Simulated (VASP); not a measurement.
# Single-point calculation, with input and output: TiRu53 (part 1 of 2)

- system: TiRu53 (defect cell, 54 atoms in the cell)
- method: Kohn-Sham DFT of a periodic cell, PBEsol, VASP PAW PBE potentials, recommended, no spin polarisation (VASP 6.6.1)

The structure derives from an entry of the Crystallography Open Database. It belongs to a series of runs on one base structure; here: grid = ENCUT=400 dk=0.9 cell=3x3x3 ISMEAR=1 SIGMA=0.1 LREAL=Auto EDIFF=1e-06.

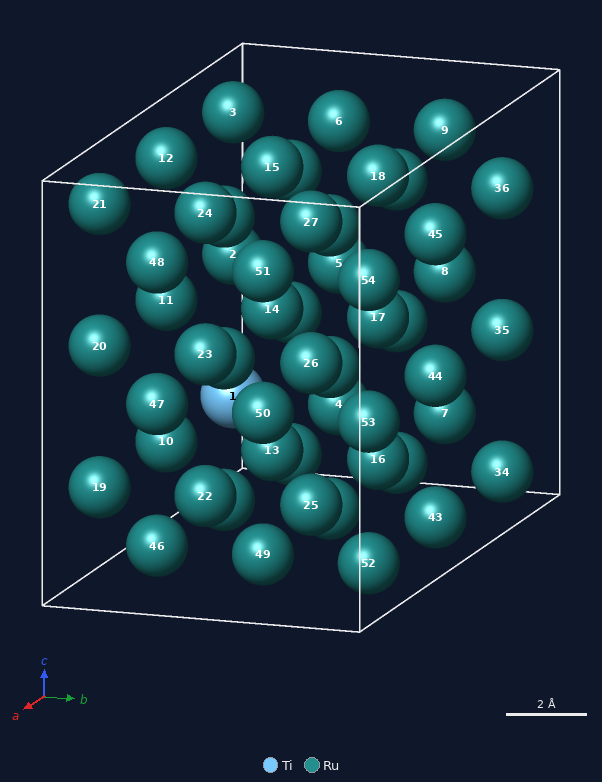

Figure 1. The structure (spheres-only view of the cell of the calculation, seen at an oblique angle; atoms are numbered from 1 in the order of the input).

INCAR:
```
SYSTEM = TiRu53
PREC = Accurate
ENCUT = 400
EDIFF = 1E-6
ISMEAR = 1
SIGMA = 0.1
LREAL = Auto
LASPH = .TRUE.
NELM = 120
ALGO = Fast
ISIF = 2
LWAVE = .FALSE.
LCHARG = .FALSE.
GGA = PS
NBANDS = 431
NCORE = 2
KPAR = 1
```

KPOINTS:
```
regular mesh
0
G
  1 1 1
  0 0 0
```

POSCAR:
```
TiRu53
1.0
    8.1174000000      0.0000000000      0.0000000000
   -4.0587000000      7.0298746128      0.0000000000
    0.0000000000      0.0000000000     12.8457000000
Ti Ru
1 53
Direct
    0.2222222222      0.1111111111      0.2500000000
    0.2222222222      0.1111111111      0.5833333333
    0.2222222222      0.1111111111      0.9166666667
    0.2222222222      0.4444444444      0.2500000000
    0.2222222222      0.4444444444      0.5833333333
    0.2222222222      0.4444444444      0.9166666667
    0.2222222222      0.7777777778      0.2500000000
    0.2222222222      0.7777777778      0.5833333333
    0.2222222222      0.7777777778      0.9166666667
    0.5555555556      0.1111111111      0.2500000000
    0.5555555556      0.1111111111      0.5833333333
    0.5555555556      0.1111111111      0.9166666667
    0.5555555556      0.4444444444      0.2500000000
    0.5555555556      0.4444444444      0.5833333333
    0.5555555556      0.4444444444      0.9166666667
    0.5555555556      0.7777777778      0.2500000000
    0.5555555556      0.7777777778      0.5833333333
    0.5555555556      0.7777777778      0.9166666667
    0.8888888889      0.1111111111      0.2500000000
    0.8888888889      0.1111111111      0.5833333333
    0.8888888889      0.1111111111      0.9166666667
    0.8888888889      0.4444444444      0.2500000000
    0.8888888889      0.4444444444      0.5833333333
    0.8888888889      0.4444444444      0.9166666667
    0.8888888889      0.7777777778      0.2500000000
    0.8888888889      0.7777777778      0.5833333333
    0.8888888889      0.7777777778      0.9166666667
    0.1111111111      0.2222222222      0.0833333333
    0.1111111111      0.2222222222      0.4166666667
    0.1111111111      0.2222222222      0.7500000000
    0.1111111111      0.5555555556      0.0833333333
    0.1111111111      0.5555555556      0.4166666667
    0.1111111111      0.5555555556      0.7500000000
    0.1111111111      0.8888888889      0.0833333333
    0.1111111111      0.8888888889      0.4166666667
    0.1111111111      0.8888888889      0.7500000000
    0.4444444444      0.2222222222      0.0833333333
    0.4444444444      0.2222222222      0.4166666667
    0.4444444444      0.2222222222      0.7500000000
    0.4444444444      0.5555555556      0.0833333333
    0.4444444444      0.5555555556      0.4166666667
    0.4444444444      0.5555555556      0.7500000000
    0.4444444444      0.8888888889      0.0833333333
    0.4444444444      0.8888888889      0.4166666667
    0.4444444444      0.8888888889      0.7500000000
    0.7777777778      0.2222222222      0.0833333333
    0.7777777778      0.2222222222      0.4166666667
    0.7777777778      0.2222222222      0.7500000000
    0.7777777778      0.5555555556      0.0833333333
    0.7777777778      0.5555555556      0.4166666667
    0.7777777778      0.5555555556      0.7500000000
    0.7777777778      0.8888888889      0.0833333333
    0.7777777778      0.8888888889      0.4166666667
    0.7777777778      0.8888888889      0.7500000000
```

Hardware: 4 threads of Intel Xeon (Granite Rapids), 64 GiB of memory available, shared host.

Command:
```bash
cat potpaw_PBE.64/Ti_sv/POTCAR potpaw_PBE.64/Ru_pv/POTCAR > POTCAR
mpirun -np 4 vasp_std > vasp.out
```

OSZICAR:
```
N       E                     dE             d eps       ncg     rms          rms(c)
DAV:   1     0.926919307291E+04    0.92692E+04   -0.38547E+05   896   0.163E+03
DAV:   2    -0.818990284015E+01   -0.92774E+04   -0.90694E+04   872   0.565E+02
DAV:   3    -0.513363402008E+03   -0.50517E+03   -0.46563E+03  1120   0.119E+02
DAV:   4    -0.560751822584E+03   -0.47388E+02   -0.45061E+02  1176   0.262E+01
DAV:   5    -0.564207500517E+03   -0.34557E+01   -0.32696E+01  1280   0.557E+00    0.103E+02
RMM:   6    -0.527109600078E+03    0.37098E+02   -0.13746E+02   904   0.229E+01    0.370E+01
RMM:   7    -0.681321765325E+03   -0.15421E+03   -0.39078E+02  1189   0.191E+01    0.895E+01
RMM:   8    -0.534149544397E+03    0.14717E+03   -0.85625E+01   993   0.118E+01    0.345E+01
RMM:   9    -0.517463859678E+03    0.16686E+02   -0.33396E+01  1009   0.723E+00    0.128E+01
RMM:  10    -0.516669636379E+03    0.79422E+00   -0.23132E+01  1211   0.388E+00    0.645E+00
RMM:  11    -0.516883543427E+03   -0.21391E+00   -0.59659E+00  1237   0.214E+00    0.486E+00
RMM:  12    -0.516843347589E+03    0.40196E-01   -0.17872E+00  1262   0.125E+00    0.350E+00
RMM:  13    -0.516905069893E+03   -0.61722E-01   -0.74840E-01  1212   0.873E-01    0.351E+00
RMM:  14    -0.516936389474E+03   -0.31320E-01   -0.41436E-01  1117   0.888E-01    0.362E+00
RMM:  15    -0.516856173578E+03    0.80216E-01   -0.27789E-01  1174   0.623E-01    0.212E+00
RMM:  16    -0.516817559507E+03    0.38614E-01   -0.17387E-01  1175   0.427E-01    0.109E+00
RMM:  17    -0.516819694461E+03   -0.21350E-02   -0.10126E-01  1327   0.244E-01    0.737E-01
RMM:  18    -0.516818861739E+03    0.83272E-03   -0.44712E-02  1220   0.159E-01    0.477E-01
RMM:  19    -0.516820094279E+03   -0.12325E-02   -0.38460E-02  1203   0.147E-01    0.257E-01
RMM:  20    -0.516821178481E+03   -0.10842E-02   -0.18170E-02  1214   0.109E-01    0.187E-01
RMM:  21    -0.516821503157E+03   -0.32468E-03   -0.82811E-03  1206   0.665E-02    0.132E-01
RMM:  22    -0.516821749765E+03   -0.24661E-03   -0.43227E-03  1296   0.368E-02    0.960E-02
RMM:  23    -0.516821832771E+03   -0.83006E-04   -0.23524E-03  1362   0.238E-02    0.735E-02
RMM:  24    -0.516821864598E+03   -0.31827E-04   -0.12296E-03  1298   0.195E-02    0.389E-02
RMM:  25    -0.516821938608E+03   -0.74009E-04   -0.89824E-04  1169   0.127E-02    0.231E-02
RMM:  26    -0.516821967812E+03   -0.29205E-04   -0.35187E-04  1092   0.845E-03    0.938E-03
RMM:  27    -0.516822002183E+03   -0.34371E-04   -0.34672E-04   976   0.576E-03    0.105E-02
RMM:  28    -0.516822016071E+03   -0.13888E-04   -0.14915E-04   750   0.419E-03    0.440E-03
RMM:  29    -0.516822032570E+03   -0.16499E-04   -0.16697E-04   728   0.301E-03    0.184E-03
RMM:  30    -0.516822039582E+03   -0.70121E-05   -0.71039E-05   537   0.216E-03    0.133E-03
RMM:  31    -0.516822047796E+03   -0.82141E-05   -0.83218E-05   532   0.182E-03    0.133E-03
RMM:  32    -0.516822051407E+03   -0.36103E-05   -0.37364E-05   548   0.159E-03    0.123E-03
RMM:  33    -0.516822055646E+03   -0.42399E-05   -0.43611E-05   461   0.134E-03    0.654E-04
RMM:  34    -0.516822057597E+03   -0.19506E-05   -0.20067E-05   430   0.116E-03    0.452E-04
RMM:  35    -0.516822059930E+03   -0.23328E-05   -0.23584E-05   435   0.105E-03    0.302E-04
RMM:  36    -0.516822061054E+03   -0.11239E-05   -0.11371E-05   361   0.924E-04    0.325E-04
RMM:  37    -0.516822062399E+03   -0.13458E-05   -0.13432E-05   364   0.855E-04    0.232E-04
RMM:  38    -0.516822063031E+03   -0.63193E-06   -0.66245E-06   348   0.801E-04
   1 F= -.51682206E+03 E0= -.51678894E+03  d E =-.993656E-01
```

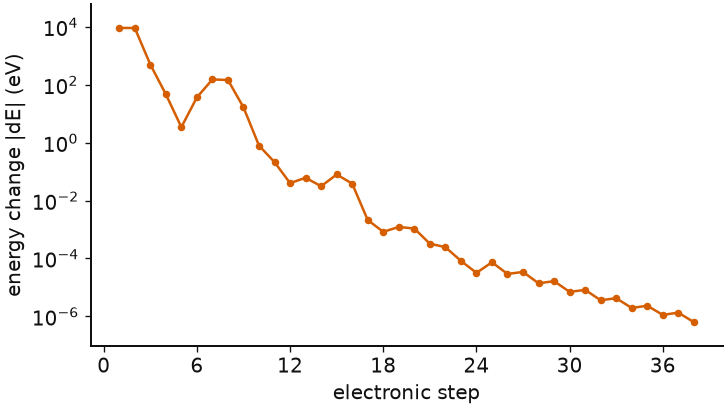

Figure 2. Convergence of the self-consistent field: energy change |dE| against the electronic step. It takes 38 electronic steps. The density is held fixed in the first few steps, and dE rises again when its update begins.

Parts of OUTCAR:
```
SYSTEM = TiRu53
   PREC = Accurate
   ENCUT = 400
   EDIFF = 1E-6
   ISMEAR = 1
   LREAL = Auto
   LASPH = .TRUE.
   NELM = 120
   ISIF = 2
   GGA = PS

 Found      1 irreducible k-points:

 Following reciprocal coordinates:
            Coordinates               Weight
  0.000000  0.000000  0.000000      1.000000
   k-points           NKPTS =      1   k-points in BZ     NKDIM =      1   number of bands    NBANDS=    432
   number of dos      NEDOS =    301   number of ions     NIONS =     54
   total plane-waves  NPLWV = 244944
   dimension x,y,z NGX =    54 NGY =   54 NGZ =   84
   dimension x,y,z NGXF=   108 NGYF=  108 NGZF=  168
   ions per type =               1  53
   NGX,Y,Z   is equivalent  to a cutoff of  11.06, 11.06, 10.87 a.u.
   NGXF,Y,Z  is equivalent  to a cutoff of  22.12, 22.12, 21.74 a.u.
 SYSTEM =  TiRu53
   PREC   = accura    normal or accurate (medium, high low for compatibility)
   ISTART =      0    job   : 0-new  1-cont  2-samecut
   ICHARG =      2    charge: 1-file 2-atom 10-const
   ISPIN  =      1    spin polarized calculation?
   LNONCOLLINEAR =      F non collinear calculations
   LSORBIT =      F    spin-orbit coupling
   LASPH  =      T    aspherical Exc in radial PAW
   ENCUT  =  400.0 eV  29.40 Ry    5.42 a.u.  13.24 13.24 20.95*2*pi/ulx,y,z
   NELM   =    120;   NELMIN=  2; NELMDL= -5     # of ELM steps
   EDIFF  = 0.1E-05   stopping-criterion for ELM
   LREAL  =      T    real-space projection
   EDIFFG = 0.1E-04   stopping-criterion for IOM
   NSW    =      0    number of steps for IOM
   IBRION =     -1    ionic relax: 0-MD 1-quasi-New 2-CG
   NFREE  =      0    steps in history (QN), initial steepest desc. (CG)
   ISIF   =      2    stress and relaxation
   ISYM   =      2    0-nonsym 1-usesym 2-fastsym
   POTIM  = 0.5000    time-step for ionic-motion
   TEBEG  =    0.0;   TEEND  =   0.0 temperature during run
   PSTRESS=    0.0 pullay stress
   NELECT =     754.0000    total number of electrons
   NUPDOWN=      -1.0000    fix difference up-down
   EMIN   =  10.00;   EMAX   =-10.00  energy-range for DOS
   EFERMI =   0.00;   METHOD = LEGACY
   ISMEAR =     1;   SIGMA  =   0.10  broadening in eV -4-tet -1-fermi 0-gaus
   EFERMI_NEDOS =   21; number of points for ismear=-14 and -15
   IALGO  =     68    algorithm
   IMIX   =      4    mixing-type and parameters
     AMIX     =   0.40;   BMIX     =  1.00
     AMIX_MAG =   1.60;   BMIX_MAG =  1.00
  volume/ion in A,a.u.               =      13.57        91.61
  Fermi-wavevector in a.u.,A,eV,Ry     =   1.652562  3.122890 37.156997  2.730962
  Thomas-Fermi vector in A             =   2.741150
   LORBIT       =      0    0 simple, 1 ext, 2 COOP (PROOUT), +10 PAW based schemes
   GGA     = PS    functional components
   LHFCALC =     F    Hartree Fock is set to
   AEXX    =    0.0000 exact exchange contribution
   IVDW    =     0    specifies the selected vdW correction
   LEPSILON=     F    determine dielectric tensor
   LRPA    =     F    only Hartree local field effects (RPA)
 non-spin polarized calculation
 RMM-DIIS sequential band-by-band and
 Methfessel and Paxton  Order N= 1 SIGMA  =   0.10
  energy-cutoff  :      400.00
  volume of cell :      733.03
 maximum number of plane-waves:     13235
 NGX is ok and might be reduce to    54
   NGX = 27   NGY = 27   NGZ = 41

 number of electron     754.0000194 magnetization

 Free energy of the ion-electron system (eV)
  ---------------------------------------------------
  ext. energy  EPLUGINS =         0.00000000
  ---------------------------------------------------
  free energy    TOTEN  =      -516.82206303 eV

  energy without entropy =     -516.72269738  energy(sigma->0) =     -516.78894115

 E-fermi :  12.7395     XC(G=0): -14.2730     alpha+bet :-20.0360

 val. band max:       12.6847140437   @ k =   0.0000   0.0000   0.0000
 cond. band min:      12.7525183608   @ k =   0.0000   0.0000   0.0000
 fundamental gap:      0.0678043171
 Fermi energy:        12.7395058767

 k-point     1 :       0.0000    0.0000    0.0000
  band No.  band energies     occupation
      1     -43.6417      2.00000
      2     -30.9695      2.00000
      3     -30.8289      2.00000
      4     -30.8263      2.00000
      5     -30.8236      2.00000
      6     -30.8236      2.00000
      7     -30.8162      2.00000
      8     -30.8162      2.00000
      9     -30.8155      2.00000
     10     -30.8152      2.00000
     11     -30.8152      2.00000
     12     -30.8038      2.00000
     13     -30.8038      2.00000
     14     -30.7990      2.00000
     15     -30.7688      2.00000
     16     -30.7637      2.00000
     17     -30.7637      2.00000
     18     -30.7613      2.00000
     19     -30.7373      2.00000
     20     -30.7373      2.00000
     21     -30.7248      2.00000
     22     -30.7164      2.00000
     23     -30.7083      2.00000
     24     -30.7083      2.00000
     25     -30.7019      2.00000
     26     -30.6992      2.00000
     27     -30.6888      2.00000
     28     -30.6877      2.00000
     29     -30.6877      2.00000
     30     -30.6826      2.00000
     31     -30.6824      2.00000
     32     -30.6824      2.00000
     33     -30.6717      2.00000
     34     -30.6717      2.00000
     35     -30.6689      2.00000
     36     -30.6671      2.00000
     37     -30.6649      2.00000
     38     -30.6647      2.00000
     39     -30.6647      2.00000
     40     -30.6577      2.00000
     41     -30.6577      2.00000
     42     -30.6537      2.00000
     43     -30.6537      2.00000
     44     -30.6503      2.00000
     45     -30.6393      2.00000
     46     -30.6375      2.00000
     47     -30.6375      2.00000
     48     -30.6351      2.00000
     49     -30.6351      2.00000
     50     -30.6292      2.00000
     51     -30.6292      2.00000
     52     -30.5700      2.00000
     53     -30.5700      2.00000
     54     -30.5489      2.00000
     55     -30.5438      2.00000
     56     -30.5182      2.00000
     57     -30.5182      2.00000
     58     -30.4952      2.00000
     59     -30.4820      2.00000
     60     -30.4820      2.00000
     61     -30.4767      2.00000
     62     -30.4767      2.00000
     63     -30.4597      2.00000
     64     -30.4505      2.00000
     65     -30.4467      2.00000
     66     -30.4467      2.00000
     67     -30.4051      2.00000
     68     -30.4051      2.00000
     69     -30.3181      2.00000
     70     -30.3161      2.00000
     71     -30.3161      2.00000
     72     -30.3154      2.00000
     73     -30.3148      2.00000
     74     -30.3148      2.00000
     75     -30.3075      2.00000
     76     -30.3075      2.00000
     77     -30.3070      2.00000
     78     -30.3040      2.00000
     79     -30.3040      2.00000
     80     -30.3028      2.00000
     81     -30.3010      2.00000
     82     -30.3010      2.00000
     83     -30.2956      2.00000
     84     -30.2956      2.00000
     85     -30.2955      2.00000
     86     -30.2927      2.00000
     87     -30.2806      2.00000
     88     -30.2684      2.00000
     89     -30.2684      2.00000
     90     -30.2627      2.00000
     91     -30.2627      2.00000
     92     -30.2410      2.00000
     93     -30.2349      2.00000
     94     -30.2349      2.00000
     95     -30.2284      2.00000
     96     -30.2262      2.00000
     97     -30.2262      2.00000
     98     -30.2118      2.00000
     99     -30.2118      2.00000
    100     -30.2097      2.00000
    101     -30.1907      2.00000
    102     -30.1799      2.00000
    103     -30.1504      2.00000
    104     -30.1504      2.00000
    105     -30.1317      2.00000
    106     -30.1304      2.00000
    107     -30.1304      2.00000
    108     -30.1220      2.00000
    109     -30.1153      2.00000
    110     -30.1128      2.00000
    111     -30.1082      2.00000
    112     -30.1082      2.00000
    113     -30.1073      2.00000
    114     -30.1045      2.00000
    115     -30.1045      2.00000
    116     -30.1041      2.00000
    117     -30.1026      2.00000
    118     -30.1026      2.00000
    119     -30.0953      2.00000
    120     -30.0916      2.00000
    121     -30.0916      2.00000
    122     -30.0826      2.00000
    123     -30.0805      2.00000
    124     -30.0805      2.00000
    125     -30.0733      2.00000
    126     -30.0733      2.00000
    127     -30.0728      2.00000
    128     -30.0638      2.00000
    129     -30.0638      2.00000
    130     -30.0611      2.00000
    131     -30.0528      2.00000
    132     -30.0528      2.00000
    133     -30.0503      2.00000
    134     -30.0457      2.00000
    135     -30.0457      2.00000
    136     -30.0411      2.00000
    137     -30.0319      2.00000
    138     -30.0319      2.00000
    139     -30.0270      2.00000
    140     -30.0209      2.00000
    141     -30.0209      2.00000
    142     -30.0172      2.00000
    143     -30.0086      2.00000
    144     -30.0086      2.00000
    145     -30.0001      2.00000
    146     -30.0001      2.00000
    147     -29.9984      2.00000
    148     -29.9976      2.00000
    149     -29.9952      2.00000
    150     -29.9952      2.00000
    151     -29.9848      2.00000
    152     -29.9662      2.00000
    153     -29.9662      2.00000
    154     -29.9632      2.00000
    155     -29.9632      2.00000
    156     -29.9322      2.00000
    157     -29.9322      2.00000
    158     -29.9266      2.00000
    159     -29.9266      2.00000
    160     -29.8265      2.00000
    161     -20.0851      2.00000
    162     -20.0851      2.00000
    163     -19.9143      2.00000
    164       4.6241      2.00000
    165       5.7184      2.00000
    166       5.7568      2.00000
    167       6.4040      2.00000
    168       6.6666      2.00000
    169       6.6666      2.00000
    170       6.6666      2.00000
    171       6.6674      2.00000
    172       6.6674      2.00000
    173       6.6675      2.00000
    174       6.6686      2.00000
    175       6.6812      2.00000
    176       6.6927      2.00000
    177       6.6927      2.00000
    178       6.7088      2.00000
    179       6.7256      2.00000
    180       6.7286      2.00000
    181       6.7286      2.00000
    182       6.7972      2.00000
    183       6.7972      2.00000
    184       6.8314      2.00000
    185       6.8496      2.00000
    186       6.8496      2.00000
    187       6.8807      2.00000
    188       7.0806      2.00000
    189       7.0806      2.00000
    190       7.1808      2.00000
    191       7.1820      2.00000
    192       7.1820      2.00000
    193       7.2089      2.00000
    194       7.2089      2.00000
    195       7.2635      2.00000
    196       7.3404      2.00000
    197       7.3404      2.00000
    198       7.3410      2.00000
    199       7.3487      2.00000
    200       7.3487      2.00000
    201       7.3623      2.00000
    202       7.3637      2.00000
    203       7.3729      2.00000
    204       7.3729      2.00000
    205       7.4653      2.00000
    206       7.5186      2.00000
    207       7.5186      2.00000
    208       7.8568      2.00000
    209       7.8568      2.00000
    210       7.8639      2.00000
    211       7.8639      2.00000
    212       7.9066      2.00000
    213       7.9130      2.00000
    214       7.9130      2.00000
    215       7.9302      2.00000
    216       7.9736      2.00000
    217       7.9736      2.00000
    218       8.0040      2.00000
    219       8.0090      2.00000
    220       8.0137      2.00000
    221       8.0137      2.00000
    222       8.0361      2.00000
    223       8.0626      2.00000
    224       8.0862      2.00000
    225       8.0862      2.00000
```
